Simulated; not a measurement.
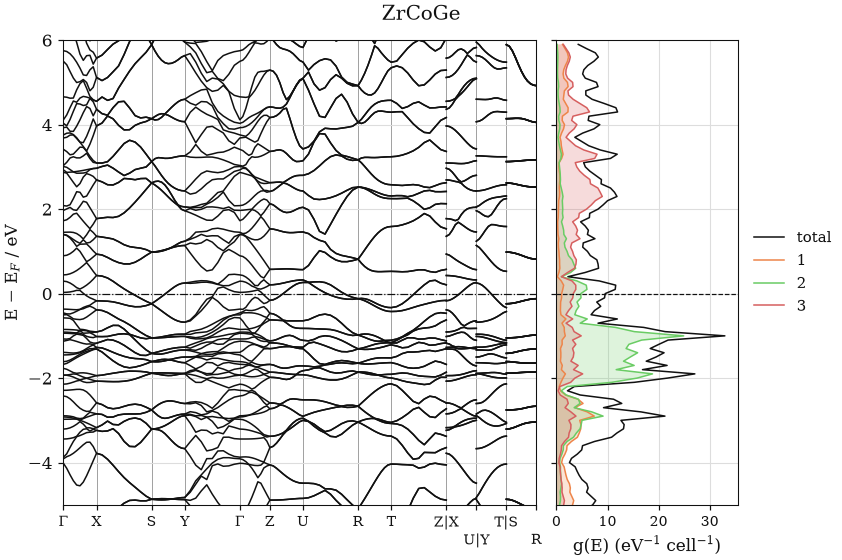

Band structure and density of states. Energies are counted from the Fermi level. The partial curves are projected on Löwdin-orthogonalised atomic shells.

The material is ZrCoGe, space group Pnma, 12 atoms in the cell.

Level of theory: DFT PBEsol, scalar-relativistic, plane waves, PAW, no spin polarisation, 6×10×6 k mesh.

Question: Assign each number in the legend. The candidates: Co 3d, Ge 4p, Zr 4d.

Answer: 1 is Ge 4p; 2 is Co 3d; 3 is Zr 4d.

Question: Metal, semiconductor or insulator?

Answer: A metal: 4 bands cross the Fermi level along this path.

The run has no spin polarisation, so a magnetic state may lie lower. The cell is at −6 GPa in this functional.

Time and hardware: a run of the PBEsol single point behind this took 1.7 min of wall time on 4 threads of Intel Xeon Platinum 8259CL (Skylake/Cascade Lake). Shared host; development build.
